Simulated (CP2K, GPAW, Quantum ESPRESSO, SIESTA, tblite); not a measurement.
**Running amorphous carbon (160 atoms) with GPAW**

Wanted: GPAW inputs and outputs for amorphous carbon (160 atoms), checked against a plane-wave reference.

Method: the method is named at each step, in GPAW 26.7.0.

## (1) The structure

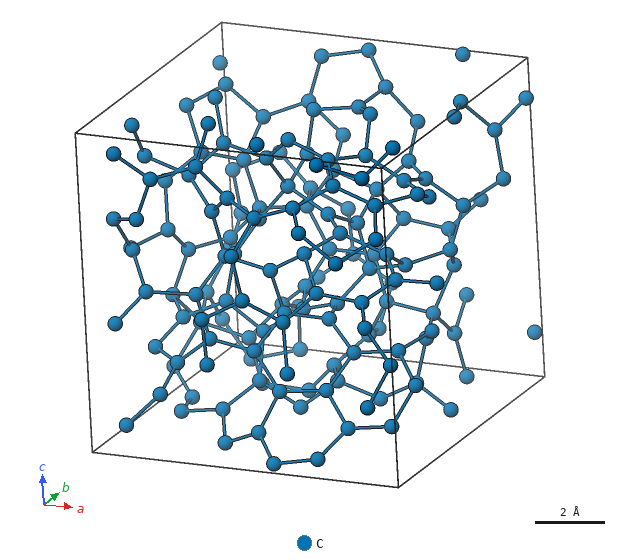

Start, viewed slightly off an axis; carbon blue. Bonds to atoms that aren't drawn are left out. Some periodic images of atoms are drawn too.

The cell holds 160 atoms: 160 C. Its edges and angles: a = 9.922 Å, b = 9.922 Å, c = 9.922 Å, α = 90.0°, β = 90.0°, γ = 90.0°. 160 atoms (160 C) placed at random at 3.27 g/cm³, melted at 6000 K for 10 ps at fixed volume with the LCBOP (Los and Fasolino, Phys. Rev. B 68, 024107 (2003)). Quenched from 6000 K to 300 K at 500 K/ps and fixed volume, held 5 ps. Then every atom was moved at random, 0.02 Å r.m.s. a Cartesian component.

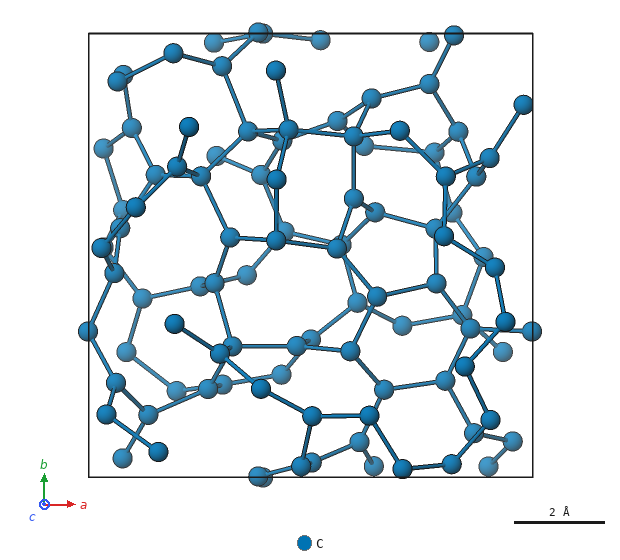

A slice 6 Å thick through the middle of the cell. Bonds to atoms that aren't drawn are left out.

The yardstick, on the same geometry:

- method: Kohn-Sham DFT, PBE, SSSP efficiency 1.3.0 pseudopotentials, plane waves (Quantum ESPRESSO 7.5); sssp-pbe-1.3.0-efficiency, cutoffs 45/360 Ry, Γ point
- r.m.s. force component: 1.906 eV/Å
- longest force: 8.371 eV/Å
- pressure: 62.9 GPa
- time: 2.5 min on 4 MPI ranks of Arm Neoverse V1, shared host
- CPU time: 10 min

## (2) PBE, LCAO dzp, h 0.2 Å

Method: Kohn-Sham DFT, PBE, PAW, atomic orbitals (dzp).

Contents of run.py:

```python
import numpy as np
from ase.io import read
from gpaw import GPAW, FermiDirac
from ase.parallel import parprint as print

atoms = read("structure.xyz")
atoms.calc = GPAW(
    mode="lcao",
    basis="dzp",
    h=0.2,
    xc="PBE",
    kpts={"size": (1, 1, 1), "gamma": True},
    occupations=FermiDirac(0.05),
    maxiter=200,
    symmetry={"point_group": False},
    txt="gpaw.txt",
)
energy = atoms.get_potential_energy(force_consistent=True)
forces = atoms.get_forces()
print(f"energy {energy:.6f} eV")
print("forces (eV/A)")
for i, (a, f) in enumerate(zip(atoms, forces)):
    print(f"{i:4d} {a.symbol:2s} {f[0]:10.5f} {f[1]:10.5f} {f[2]:10.5f}")
print(f"Fermi level {atoms.calc.get_fermi_level():.4f} eV")
for k in range(len(atoms.calc.get_ibz_k_points())):
    for s in range(atoms.calc.get_number_of_spins()):
        e = atoms.calc.get_eigenvalues(kpt=k, spin=s)
        n = np.searchsorted(e, atoms.calc.get_fermi_level())
        print(f"k {k} spin {s} levels about the Fermi level:", np.round(e[max(n - 6, 0):n], 4).tolist(), "|", np.round(e[n:n + 6], 4).tolist())
```

Contents of structure.xyz:

```xyz
160
Lattice="9.92200 0.00000 0.00000 0.00000 9.92200 0.00000 0.00000 0.00000 9.92200" Properties=species:S:1:pos:R:3 pbc="T T T"
C 7.03450 2.55234 8.16977
C 8.11213 0.29538 6.65588
C 5.15924 8.80568 1.36199
C 4.18401 9.09232 7.17212
C 1.55577 0.56932 7.21389
C 7.75186 5.55999 4.75254
C 4.18927 5.29765 6.89768
C 2.58925 4.45934 8.35432
C 2.93106 2.76496 6.85670
C 1.30851 8.05418 0.24984
C 5.53866 0.72460 0.00278
C 4.32579 7.52792 4.18569
C 2.79919 9.71771 2.38436
C 8.34857 3.62927 2.81745
C 6.00519 3.90500 3.45802
C 1.33084 1.39741 4.65798
C 4.19909 6.65756 7.43773
C 8.70775 7.82657 9.14412
C 1.14103 0.14694 9.35287
C 4.98323 0.33288 5.14347
C 4.37848 5.49103 3.03484
C 6.27309 1.38005 7.80296
C 8.12830 5.91867 2.39011
C 7.00831 3.39065 2.69353
C 8.66131 6.72344 4.91953
C 2.99287 2.07429 3.14101
C 6.63206 6.03525 9.15195
C 5.46692 7.50629 1.65291
C 4.30724 2.29674 2.82995
C 6.47321 2.54410 1.75510
C 9.41806 1.82674 9.86733
C 1.40238 3.15530 0.34201
C 6.40316 5.92631 4.36697
C 7.80504 0.01439 9.78389
C 0.64344 8.85142 5.78512
C 1.91921 3.43142 7.64560
C 7.94087 5.39171 7.45341
C 7.77190 4.33720 5.50393
C 7.61404 8.79248 4.73885
C 3.84904 1.98103 7.63756
C 7.34575 2.07816 0.83285
C 2.49211 4.27142 3.49622
C 8.40463 2.47941 7.73757
C 2.61693 6.08219 0.32733
C 1.89163 9.48087 6.23866
C 8.82572 4.92558 3.03504
C 0.33179 5.14138 3.15837
C 6.95314 7.74829 7.13154
C 2.17738 6.26257 1.62512
C 4.74748 0.24894 6.52530
C 2.98027 9.19055 5.35679
C 3.41019 1.88429 0.01875
C 5.84545 2.82033 5.83513
C 0.57200 4.56581 5.40213
C 4.65223 2.93691 5.14843
C 1.96515 1.92993 2.34100
[... 100 atom lines left out ...]
C 2.84484 2.97600 0.62429
C 4.63605 1.64497 0.55395
C 0.63124 2.45292 9.38443
C 9.71900 8.32853 6.68634
```

Command:

```bash
OMP_NUM_THREADS=1 mpirun -np 4 gpaw python run.py > output.txt
```

What it wrote:

```text
energy -1247.029806 eV
forces (eV/A)
   0 C    -0.82374    0.82208   -1.04909
   1 C     0.19599    1.53699    0.22783
   2 C     0.23824    0.75713   -0.11158
   3 C    -0.09039   -1.03258   -1.11919
   4 C    -2.07379   -0.39587   -4.94177
   5 C     2.13338   -0.22269   -1.20722
   6 C     0.92406   -0.69137   -2.72798
   7 C    -0.25103   -1.82183    0.81676
   8 C     1.44474   -3.16107   -0.07513
   9 C     2.91754    1.60130    0.74248
  10 C    -0.02126    0.33942   -0.00553
  11 C     0.66557    2.83424    3.17443
  12 C    -1.01247    0.09779   -0.84468
  13 C     2.09002    0.02286   -1.25407
  14 C     0.91785   -1.12111   -0.36908
  15 C     7.14633    3.97070    2.94607
  16 C    -0.95254   -0.98704    0.45510
  17 C    -0.92651    1.35680    0.10215
  18 C     0.80544    0.09751    4.27396
  19 C    -1.09380   -1.15185    0.35332
  20 C     1.88131    1.52702    2.18219
  21 C     1.85815    0.54768    2.15563
  22 C    -0.50559    0.16904    0.26871
  23 C     0.21566   -0.56976   -0.43147
[...]
152 C    -1.76953   -0.72791    1.41546
 153 C     2.98826    1.97368    0.09790
 154 C     2.89105   -0.37334   -3.32476
 155 C    -0.61677    0.46561    3.84471
 156 C    -5.57247   -0.49945   -0.67800
 157 C     0.86655   -2.30585   -1.93887
 158 C    -0.04675   -2.37342    1.91391
 159 C    -4.06089   -3.57023    0.52877
Fermi level 11.1664 eV
k 0 spin 0 levels about the Fermi level: [10.8204, 10.9603, 11.0138, 11.0369, 11.0626, 11.1602] | [11.2036, 11.2117, 11.2909, 11.3549, 11.4777, 11.5159]
```

gpaw.txt:

```text
Input parameters:
  mode=LCAO(),
  basis={'default': 'dzp'},
  h=0.2,
  kpts=MonkhorstPack(size=(1, 1, 1), gamma=True),
  maxiter=200,
  occupations=Occupations(name='fermi-dirac', width=0.05, fixmagmom=False),
  symmetry=Symmetry(point_group=False),
  xc=XC(name='PBE')
Unit cell  # Å
| periodic |        x |        y |        z |  lengths |    angles |
|----------|----------|----------|----------|----------|-----------|
|      yes | 9.922000 | 0.000000 | 0.000000 | 9.922000 | 90.000000 |
|      yes | 0.000000 | 9.922000 | 0.000000 | 9.922000 | 90.000000 |
|      yes | 0.000000 | 0.000000 | 9.922000 | 9.922000 | 90.000000 |
Number of symmetries: 1
Symmetry operations  # r_c * U_cc + t_c -> r_c
|   | kind |            matrix            |
|---|------|------------------------------|
| 0 |  E   |  1, 0, 0,  0, 1, 0,  0, 0, 1 |
BZ-sampling:
  Number of BZ points: 1
  Number of IBZ points: 1
  Monkhorst-Pack size: [1, 1, 1]
  Monkhorst-Pack shift: [0, 0, 0]
[... lines left out ...]
      Number of RI-basis functions 0
Reference energy: -164420.498476  # eV
eigensolver:
density mixing:
  MSR1-Mixer
occupation numbers:
  Fermi-Dirac:
    width: 0.0500  # eV
FastPoissonSolver using
    Stencil: 6*3+1=19 point O(h^6) finite-difference Laplacian
xc functional:
  name: PBE with 2 nearest neighbor stencil
interpolation: tri-quintic # 5. degree polynomial
convergence criteria:
- Maximum [total energy] change in last 3 cyles: 0.0005 eV / valence electron
- Maximum integral of absolute [dens]ity change: 0.0001 electrons / valence electron
- Maximum integral of absolute [eigenst]ate change: 4e-08 eV^2 / valence electron
maximum number of iterations: 200
SCF iterations
|iter     |      energy | eigst |  dens |
|---------|-------------|-------|-------|
|iter:   1|-1281.630015 |      c|       |
|iter:   2|-1276.042349 |      c| -0.88 |
|iter:   3|-1377.109704 |      c| -0.91 |
|iter:   4|-1424.426403 |      c| -0.91 |
[...]
|iter:  10|-1247.014437 |      c| -1.95 |
|iter:  11|-1247.164182 |      c| -2.21 |
|iter:  12|-1246.915677c|      c| -2.20 |
|iter:  13|-1246.877881c|      c| -2.55 |
|iter:  14|-1246.871313c|      c| -2.94 |
[...]
|iter:  18|-1246.870015c|      c| -3.81 |
|iter:  19|-1246.869433c|      c| -3.78 |
|iter:  20|-1246.869605c|      c| -4.05c|
Converged in 20 steps
Energy contributions relative to reference atoms: (reference = -164420.498476)
Energy contributions:
  Kinetic:        2178.485103
  Coulomb:       -1843.234328
  Zero:             23.690601
  External:          0.000000
  Xc:            -1605.650780
  Entropy:          -0.320401
  Spinorbit:         0.000000
  ----------------------------
  Free energy:   -1247.029806
  Extrapolated:  -1246.869605
dipole moment: (-0.857033, -43.717359, -76.089561)  # |e|*Ang
Fermi level: 11.166
Eigenvalues  # (at kpt = [0.000, 0.000, 0.000])
| band index |      eig [eV] | occ [0-2] |
|------------|---------------|-----------|
|          0 |       -10.979 |     2.000 |
|        ... |               |           |
|        312 |        10.741 |     2.000 |
|        313 |        10.764 |     1.999 |
[...]
|        327 |        11.629 |     0.000 |
|        ... |               |           |
|        387 |        16.607 |     0.000 |
Gap: 0.043 eV
Transition (v -> c):
  (s=0, k=0, n=319, [0.00, 0.00, 0.00]) -> (s=0, k=0, n=320, [0.00, 0.00, 0.00])
No difference between direct/indirect transitions
```

Banners, paths, timers and routine set-up lines are dropped from the logs unmarked, and long logs keep their key lines alone; longer cuts are marked.

Compared with the plane-wave run:

```yaml
r_m_s_force_component: 1.998 eV/Å
r_m_s_difference_of_force_components: 160.8 meV/Å
longest_difference_of_force_vectors: 590.7 meV/Å
force_difference_over_r_m_s_force: 8.434 %
slope_of_forces_against_the_reference_s: 1.046
correlation_of_force_components: 0.9977
spacing_of_highest_filled_and_lowest_empty_level: 0.0434 eV
```

Levels nearest the highest filled one (eV from it): -0.34, -0.20, -0.15, -0.12, -0.10, 0.00, 0.04, 0.05, 0.13, 0.19, 0.32, 0.36.

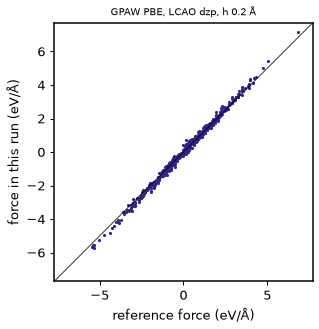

Force components against those of the reference; the line marks equality.

A closer look about C16, which bears the longest force: 12 atoms, nearest first, numbered in the order of the input, with positions taken from that point.

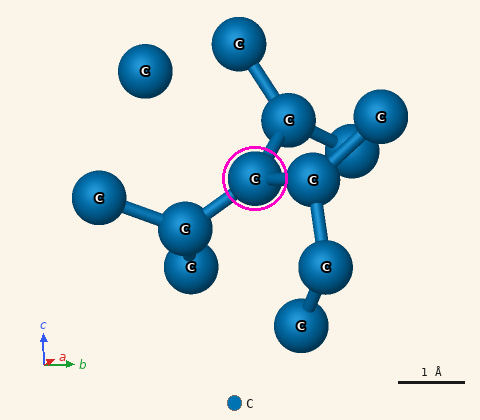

The atoms of the table, within 2.5 Å (arrows a, b, c point along x, y, z); some may hide others; the central atom is ringed.

```csv
atom,x,y,z,distance (Å),Fx,Fy,Fz (eV/Å)
C16,0.00,0.00,0.00,0.00,7.15,3.97,2.95
C126,-0.57,-0.97,-0.72,1.34,1.57,-3.21,-1.04
C62,-0.72,0.72,0.97,1.41,-0.32,-2.15,0.82
C97,1.34,0.58,-0.14,1.46,-3.55,-2.62,-0.66
C72,-1.78,-0.59,-1.19,2.22,-2.37,0.65,-5.73
C102,-0.93,0.01,2.15,2.35,2.71,-0.38,-0.67
C26,1.66,0.68,-1.52,2.35,3.31,1.75,4.49
C69,-1.35,1.86,0.56,2.37,-1.15,3.44,-1.08
C90,-0.56,-2.32,-0.26,2.40,0.79,-0.46,-1.49
C56,0.63,0.53,-2.32,2.46,-4.14,-0.27,-3.14
C45,0.56,-1.84,1.58,2.49,-2.03,2.23,-0.13
C63,1.88,1.53,0.78,2.55,0.65,1.75,0.99
```

Atoms are counted from 1 here, from 0 in the log.

Forces lie 8.4 % from the reference's.

## (3) revPBE, LCAO dzp, h 0.2 Å

Method: Kohn-Sham DFT, revPBE, PAW, atomic orbitals (dzp).

run.py, as its differences from that of step 2:

```diff
@@ -10,3 +10,3 @@
     h=0.2,
-    xc="PBE",
+    xc="revPBE",
     kpts={"size": (1, 1, 1), "gamma": True},
```

structure.xyz is that of step 2.

What it wrote:

```text
energy -1181.748193 eV
forces (eV/A)
   0 C    -0.81748    0.83278   -1.01177
   1 C     0.20141    1.50752    0.22605
   2 C     0.22143    0.76650   -0.12618
   3 C    -0.09361   -1.02051   -1.11861
   4 C    -2.07692   -0.38295   -4.97442
   5 C     2.16440   -0.22915   -1.23548
   6 C     0.92479   -0.71442   -2.75384
   7 C    -0.26485   -1.81109    0.80304
   8 C     1.44070   -3.17360   -0.07765
   9 C     2.91948    1.62726    0.77654
  10 C    -0.03243    0.35121   -0.04671
  11 C     0.64459    2.84971    3.19894
[...]
155 C    -0.63129    0.50483    3.83855
 156 C    -5.59806   -0.50237   -0.67277
 157 C     0.85609   -2.31476   -1.95891
 158 C    -0.02708   -2.42905    1.91956
 159 C    -4.08095   -3.57316    0.53679
Fermi level 11.2642 eV
k 0 spin 0 levels about the Fermi level: [10.9185, 11.0564, 11.1113, 11.1338, 11.1591, 11.2581] | [11.301, 11.3103, 11.3899, 11.4542, 11.5771, 11.6163]
```

gpaw.txt:

```text
Input parameters:
  mode=LCAO(),
  basis={'default': 'dzp'},
  h=0.2,
  kpts=MonkhorstPack(size=(1, 1, 1), gamma=True),
  maxiter=200,
  occupations=Occupations(name='fermi-dirac', width=0.05, fixmagmom=False),
  symmetry=Symmetry(point_group=False),
  xc=XC(name='revPBE')
[... lines left out ...]
  Fermi-Dirac:
[... lines left out ...]
convergence criteria:
- Maximum [total energy] change in last 3 cyles: 0.0005 eV / valence electron
[... lines left out ...]
Converged in 20 steps
[... lines left out ...]
  Free energy:   -1181.748193
[... lines left out ...]
dipole moment: (-0.840667, -43.747816, -76.129694)  # |e|*Ang
Fermi level: 11.264
Eigenvalues  # (at kpt = [0.000, 0.000, 0.000])
| band index |      eig [eV] | occ [0-2] |
|------------|---------------|-----------|
|          0 |       -10.950 |     2.000 |
|        ... |               |           |
|        312 |        10.837 |     2.000 |
|        313 |        10.860 |     1.999 |
[...]
|        327 |        11.729 |     0.000 |
|        ... |               |           |
|        387 |        16.720 |     0.000 |
Gap: 0.043 eV
Transition (v -> c):
  (s=0, k=0, n=319, [0.00, 0.00, 0.00]) -> (s=0, k=0, n=320, [0.00, 0.00, 0.00])
No difference between direct/indirect transitions
```

Against the reference:

```yaml
r_m_s_force_component: 2.01 eV/Å
r_m_s_difference_of_force_components: 180.9 meV/Å
longest_difference_of_force_vectors: 670.7 meV/Å
force_difference_over_r_m_s_force: 9.492 %
slope_of_forces_against_the_reference_s: 1.051
correlation_of_force_components: 0.9971
spacing_of_highest_filled_and_lowest_empty_level: 0.0429 eV
```

Against the first run (8.4 %), the force difference from the reference is 9.5 %; the model has changed, so this is no error of the program alone.

## (4) PBE, LCAO sz(dzp), h 0.2 Å

Method: Kohn-Sham DFT, PBE, PAW, atomic orbitals (sz(dzp)).

run.py, as its differences from that of step 3:

```diff
@@ -3,3 +3,2 @@
 from gpaw import GPAW, FermiDirac
-from ase.parallel import parprint as print
 
@@ -8,5 +7,5 @@
     mode="lcao",
-    basis="dzp",
+    basis="sz(dzp)",
     h=0.2,
-    xc="revPBE",
+    xc="PBE",
     kpts={"size": (1, 1, 1), "gamma": True},
```

structure.xyz is that of step 3.

Command:

```bash
OMP_NUM_THREADS=1 python run.py > output.txt
```

What it wrote:

```text
energy -1072.495019 eV
forces (eV/A)
   0 C    -0.83886    1.14626   -0.57591
   1 C     0.47489    1.06515    0.18938
   2 C    -0.25904    1.03758   -0.64225
   3 C     0.22707   -0.72411   -0.83336
   4 C    -2.28974   -0.33029   -5.73300
   5 C     3.44310   -0.59452   -1.87085
[...]
157 C     0.71126   -2.35370   -2.33668
 158 C     0.02618   -3.84480    1.74430
 159 C    -4.55148   -3.86438    1.02376
Fermi level 10.8745 eV
k 0 spin 0 levels about the Fermi level: [10.5322, 10.6494, 10.7243, 10.7513, 10.7923, 10.8662] | [10.8924, 10.9234, 11.0115, 11.0966, 11.1931, 11.2855]
```

gpaw.txt:

```text
Input parameters:
  mode=LCAO(),
  basis={'default': 'sz(dzp)'},
  h=0.2,
  kpts=MonkhorstPack(size=(1, 1, 1), gamma=True),
  maxiter=200,
  occupations=Occupations(name='fermi-dirac', width=0.05, fixmagmom=False),
[... lines left out ...]
  Fermi-Dirac:
[... lines left out ...]
convergence criteria:
- Maximum [total energy] change in last 3 cyles: 0.0005 eV / valence electron
[... lines left out ...]
Converged in 17 steps
[... lines left out ...]
  Free energy:   -1072.495019
[... lines left out ...]
Fermi level: 10.874
[... lines left out ...]
|        ... |               |           |
|        387 |        16.728 |     0.000 |
Gap: 0.026 eV
Transition (v -> c):
  (s=0, k=0, n=319, [0.00, 0.00, 0.00]) -> (s=0, k=0, n=320, [0.00, 0.00, 0.00])
No difference between direct/indirect transitions
```

Numbers from this run, and their distance from the reference:

```yaml
r_m_s_force_component: 2.443 eV/Å
r_m_s_difference_of_force_components: 766.4 meV/Å
longest_difference_of_force_vectors: 2578 meV/Å
force_difference_over_r_m_s_force: 40.21 %
slope_of_forces_against_the_reference_s: 1.241
correlation_of_force_components: 0.9679
spacing_of_highest_filled_and_lowest_empty_level: 0.0262 eV
```

This is a coarse setting, run to see what it loses.

Against the first run (8.4 %), the force difference from the reference is 40 %, with 640 basis functions against 2080: the smaller basis costs accuracy.

[end of part 1 of 2]

[Also dropped from logs without a mark: logging warnings of Python, and SIESTA's first energy breakdown and zero terms.]

[Logs are printed without paths, hosts, clocks, repeated set-up lines and the standing remarks that a program may print on its own settings, such as how far it seeks lower states.]

[Hosts, paths, dates, database ids (printed as entryN), source tags and the programs' standing remarks are cut or masked in the printed files.]
